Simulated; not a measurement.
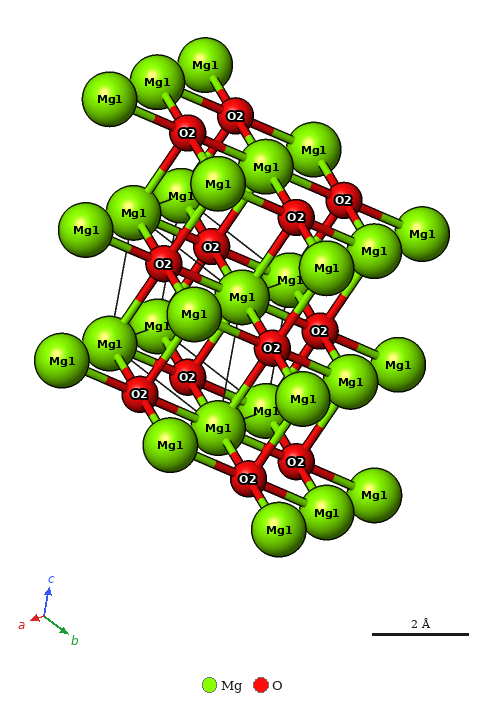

The structure (ball-and-stick view of the reduced cell, repeated 2 × 2 × 2, seen slightly off an axis; atoms are numbered from 1 in the order of the input). An atom can appear more than once, as a periodic image. Near neighbours in the periodic cell (some may lie outside the picture): Mg has 6 O at 2.08 to 2.12 Å; O has 6 Mg at 2.08 to 2.12 Å.

**Single-point calculation, with input and output: MgO**

MgO (2 atoms in the cell), computed with DFT PBEsol, scalar-relativistic, plane waves, PAW, no spin polarisation.

The structure derives from an entry of the Crystallography Open Database. It belongs to a series of runs on one base structure; here: band edges of the strained film's bulk. Figures and captions count atoms from 1; the log counts them from 0 in places.

**Input**
```yaml
crystal:
  lattice:
    - [2.9464519439, 0.0, -1.331e-06]
    - [0.0, 2.9464519439, -1.331e-06]
    - [1.4732250071, 1.4732250071, 2.1223247537]
  atoms:
    - { symbol: Mg, position: [0.0, 0.0, 0.0] }
    - { symbol: O, position: [0.5, 0.5, 0.0] }
basis:
  ecutwfc: 420
kpoints:
  mp_grid: { grid: [12, 12, 16] }
  band_path: { path: [VBM, CBM], npoints: 2 }
hamiltonian:
  xc: pbesol
scf:
  occupations: { method: gaussian, width: 0.1 }
output:
  forces: true
  stress: true
  eigenvalues: true
```

Run on 2 threads of Intel Xeon @ 2.50GHz (Skylake/Cascade Lake), 32 GiB of memory available, shared host.

Run as:
```bash
dft run input.yaml --threads 2 --pin off --max-ram 5120MiB --backend cpu --events-out ev --progress --plain --runs-dir out
```

**Output**
```
Warning: crystal.lattice misses the space group found at crystal.symmetry.tolerance 1.0e-5 in a digit that the deck types, which is why this is a warning: making the lattice exact moves one of its numbers by a whole unit of that number's last typed decimal, or more. The operation that it misses by the most changes a squared length by the fraction 2.56e-6. The run uses the lattice that is a stretch of the typed one, with no rotation, onto the one that keeps every operation to a double's rounding (on a very oblique basis the stretch itself rounds by more); the deck's lattice vector that moved farthest moved by 1.91e-6 Å. To run the lattice as typed, set crystal.symmetry.tolerance under 1.81e-6, the least fraction by which an operation that the lattice misses changes a squared length (the same key also sets how far an atom may lie from its image, so lowering it can lose operations that the atoms keep only within it), or set crystal.symmetry.detect: false (a key that needs symmetry detection or time reversal refuses this as the deck is read). crystal.lattice made exact, in Å and degrees: [[2.9464519439003007, -3.0741424055133097e-18, 4.256683136496816e-9], [-3.0742983891384225e-18, 2.9464519439003007, 4.256683136497663e-9], [1.473225968884066, 1.473225968884066, 2.122326088957122]]. Pasted over the deck's crystal.lattice, beside positions in fractional coordinates, it runs the same cell (given as lengths and angles, that cell in the form's own orientation, a rigid turn of the misfit's size from the one run here, for which a checkpoint.post_process_only pass over this run's state can be refused: where this run relaxes nothing, give such a pass this deck's own crystal.lattice, as typed; behind a relaxation, as crystal.lattice, the state's own cell, identity.cell in its checkpoint.json), and a matrix so pasted ends this notice, except on a very skew basis of the lattice, where the rounding of the pasted numbers themselves can read as a misfit: the cell is then moved again, and that move is told again. The lattice as run is in this notice's lattice.as_run_ang field (Run.prep()["deck_notices"] in Python, the deck_notice line of an events file, deck_notices of dft run --dry-run=json, or deck_notices in record.json in the deck's checkpoint.write directory).
Warning: crystal.symmetry: narrowed to the stabiliser of the k-point mesh — unitary ops 16 → 4; excluded 12 operations that carry a point of the 12×12×16 mesh (shift [0, 0, 0]) off the mesh (the run samples exactly the mesh kpoints.mp_grid names, as under crystal.symmetry.detect: false, and its converged state has the mesh's symmetry, not the crystal's; ε∞, the Born charges and the force constants of a linear response (`dielectric:` by the response, `phonons.method: dfpt`) are averaged over those of the crystal's operations that the state keeps within a tolerance, where `mesh_tensors`, `unaveraged_element` or `gamma_mean_max_change_ev_ang2` stands beside them; a row that `dielectric.field_direction` solves alone is averaged likewise, with nothing beside; a Γ-centred mesh of equal divisions is mapped onto itself by every operation and keeps the whole group, as does a half-shifted one under kpoints.further_shifts: images)
Engine: dft, x86_64-unknown-linux-gnu
Pseudopotentials: kind: paw
Pseudopotential: Mg, paw, valence charge 10, recommended cutoff 420 eV (normal), Mg.paw
Pseudopotential: O, paw, valence charge 6, recommended cutoff 420 eV (normal), O.paw
Functional definition: PBEsol
  exchange = pbesol_x
  correlation = pbesol_c
Crystal: 2 atoms, lattice volume = 18.425 Å³
Basis set: ecut = 420 eV, 339 PW (Γ), exchange–correlation on 40×40×40 points (8 copies of the dense FFT grid, shifted against one another)
Bands: 12, of which v1, the nominal top of the filled ones, is band 8 counted from 1 (7 counted from 0)
Symmetry: 4 space group operations
k-points: 632 of 2304
Non-local potential: Mg, projectors of the file, l = 0: 3, l = 1: 2, l = 2: 1
Non-local potential: O, projectors of the file, l = 0: 2, l = 1: 2, l = 2: 1
PAW form: soft (Blöchl's): semilocal exchange-correlation on the pseudo side does not see the compensation charge
PAW frozen core: Mg, regenerated for the run's functional, and the local potential with it (the file was generated under x = pbe(κ = 0.804, μ = 0.2195149727645171), c = pbe(β = 0.06672455060314922))
PAW frozen core: O, regenerated for the run's functional, and the local potential with it (the file was generated under x = pbe(κ = 0.804, μ = 0.2195149727645171), c = pbe(β = 0.06672455060314922))
PAW one-centre angular grid: Mg, 110 points (default); XC on 64 Gauss nodes
PAW one-centre angular grid: O, 110 points (default); XC on 64 Gauss nodes
Initial density: superposition of atomic densities (neutral atoms: chi_scale 0, normalization atom), corrected by the library's trained network
Initial wavefunctions: pseudopotential atomic-orbital guess
Functional: x = pbesol(κ = 0.804, μ = 0.12345679012345678), c = pbesol(β = 0.046)
SCF iter   1: F=—  HF=-2475.875904 eV  |F-HF|=—  |Δ(HF+E_count)|=         —  Δρ=1.48e-2  dr2=3.19e-2  ethr=1.77e-3  ⟨swp⟩=5.0  Hψ=42608  notcnv=0
preconditioner: auto → none  [insulator: Δε(μ)=4.615 eV  Ē_g=18.447 eV  σ=0.100 eV  W_gap=1.00  n_scr=8 (ndim 8)  ℏωp=24.5 eV  f_vac=0.000  D(μ)=0.00/eV (n_scr^D=0)  ε∞_Penn≈2.8]
SCF iter   2: F=—  HF=-2475.867158 eV  |F-HF|=—  |Δ(HF+E_count)|=   8.75e-3  Δρ=4.15e-3  dr2=3.09e-3  ethr=1.99e-4  ⟨swp⟩=1.9  Hψ=13487  notcnv=0
SCF iter   3: F=—  HF=-2475.866371 eV  |F-HF|=—  |Δ(HF+E_count)|=   7.87e-4  Δρ=6.72e-4  dr2=4.42e-5  ethr=1.93e-5  ⟨swp⟩=2.0  Hψ=9302  notcnv=0
SCF iter   4: F=—  HF=-2475.866352 eV  |F-HF|=—  |Δ(HF+E_count)|=   1.89e-5  Δρ=9.80e-5  dr2=7.10e-7  ethr=2.76e-7  ⟨swp⟩=2.4  Hψ=12151  notcnv=0
iter 5 did not close the SCF: its close was put off for the readings that it lacked (scf_convergence_deferred on its scf_iter line)
SCF iter   5: F=-2475.866352 eV  HF=-2475.866352 eV  |F-HF|=6.16e-8  |Δ(HF+E_count)|=   5.94e-7  Δρ=2.91e-5  dr2=6.46e-8  ethr=4.44e-9  ⟨swp⟩=2.4  Hψ=11295  notcnv=0
SCF iter   6: F=-2475.866352 eV  HF=-2475.866352 eV  |F-HF|=1.05e-10  |Δ(HF+E_count)|=   2.51e-8  Δρ=2.81e-6  dr2=6.39e-10  ethr=4.04e-10  ⟨swp⟩=2.3  Hψ=28332  notcnv=0
SCF 1 converged in 6 iterations: F = -2475.866352 eV  dr2 = 6.39e-10
  greatest PAW one-centre occupation: 1.000 electrons in one spin orbital (limit 2), on the Mg atom at site 0 (counted from 0), in its partial waves of l = 0
```

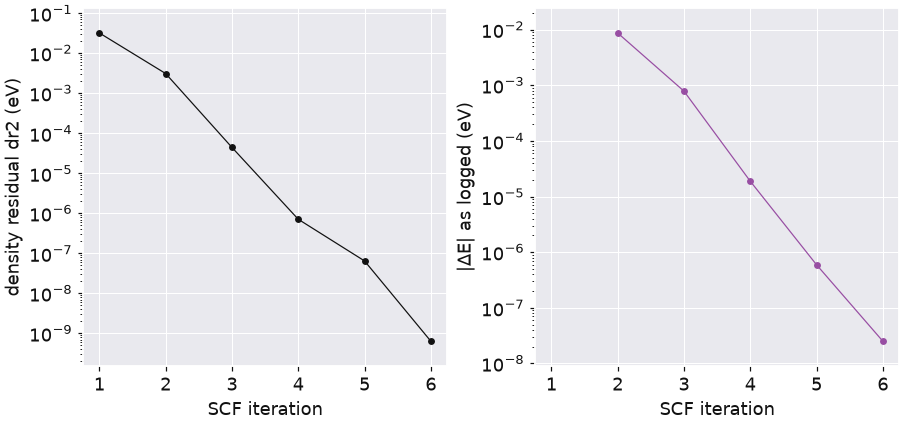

Convergence of the self-consistent field: density residual dr2 and size of the energy change against the SCF iteration. The residual falls at every step.

```
NSCF: frozen V_eff on 68 k-points
NSCF: frozen V_eff on 68 k-points
NSCF: frozen V_eff on 10 k-points
NSCF: frozen V_eff on 5 k-points
NSCF: frozen V_eff on 5 k-points
NSCF: frozen V_eff on 5 k-points
NSCF: frozen V_eff on 5 k-points
NSCF: frozen V_eff on 5 k-points
NSCF: frozen V_eff on 3 k-points
SCF converged after 6 iterations
Free energy (F): -2475.866352 eV
Harris-Foulkes:  -2475.866352 eV  (|F-HF|=1.05e-10)
Internal energy: -2475.866352 eV  (E = F + TS)
E sigma→0 (E₀):  -2475.866352 eV
Fermi energy:    10.581225 eV
--- Per-component energies (eV) ---
  E_band       = -289.211791
  E_kinetic    = 255.408745
  E_local      = -1592.521013  (includes V_loc(G=0)·N_el)
  E_nonlocal   = 143.777680
  E_hartree    = 549.679906
  E_xc         = -104.055604
  E_vxc        = -134.085247  (∫ρ·V_xc dr)
  E_paw        = -433.057400  (= ΣΔE_a)
  E_vpaw       = -61.154069  (= ΣTr[D̂ρ^β])
  E_aug_tail   = 0.002546  (compensation charges beyond the density's cutoff)
  E_ewald      = -1295.195362
  E_core_change = 0.094150  (= ΣΔE_core)
  E_smearing   = -0.000000  (= −TS)
  E_closure    = 0.000000  (closes the sum)
  Σ components = -2475.866352   (vs F -2475.866352, Δ=0.00e0)
--- Forces (eV/Å), atoms counted from 1 ---
  atom   1  Mg     0.00000000     0.00000000     0.00000000
  atom   2  O      0.00000000     0.00000000     0.00000000
  max |Σ_I F_I| component: 3.16e-30 eV/Å
--- Stress (GPa, compression-positive) ---
        3.928668      -0.000035       0.000043
       -0.000035       3.928668       0.000043
        0.000043       0.000043      -0.043161
  P = ⅓ Tr σ = 2.6047 GPa (26.047 kbar)
--- Band table (eV; the first three rows and the last of 632) ---
  k-point 0: bands = ["-63.6186", "-30.5380", "-30.5284", "-30.5284", "-9.0806", "8.1732", "8.1732", "8.2107", "12.9518", "23.8097", "24.0088", "24.0088"]
  k-point 1: bands = ["-63.6181", "-30.5414", "-30.5295", "-30.5295", "-9.0228", "7.8902", "8.1133", "8.1133", "13.3118", "23.0407", "24.1524", "24.1524"]
  k-point 2: bands = ["-63.6168", "-30.5508", "-30.5327", "-30.5327", "-8.8571", "7.1505", "7.9480", "7.9480", "14.1731", "21.6878", "24.5520", "24.5520"]
  k-point 631: bands = ["-63.6055", "-30.6091", "-30.5684", "-30.5629", "-7.4499", "4.0405", "6.7262", "6.8405", "17.0970", "18.1983", "21.3803", "26.9838"]
```

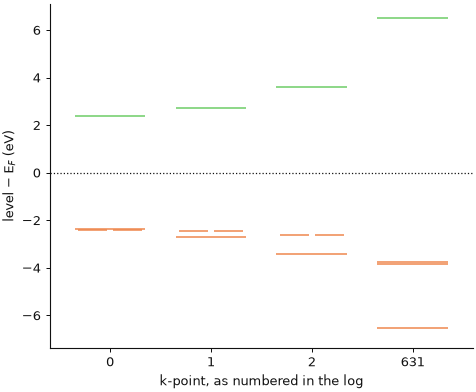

Kohn–Sham levels near the Fermi level (dotted) at the few k-points that the log prints; levels within 0.02 eV of each other stand side by side. Among these points the highest filled and lowest empty levels are 4.74 eV apart, which is the gap on the mesh.

**Summary**

- outcome: converged
- space group (tolerance 0.01 Å): I4/mmm (139)
- electrons treated: 16
- free energy: −2475.8664 eV
- Fermi energy: 10.581 eV
- gap on the k-point mesh: 4.74 eV
- gap on the band path: 4.74 eV
- pressure: 2.60 GPa
- largest force (length of the vector): under 0.001 eV/Å
- wall time: 6.4 s (CPU time 12 s)
- peak memory: 0.47 GiB

**Notes**

Warnings of the run: the structure was made exactly symmetric; the k-point mesh lowers the symmetry that the run can use.
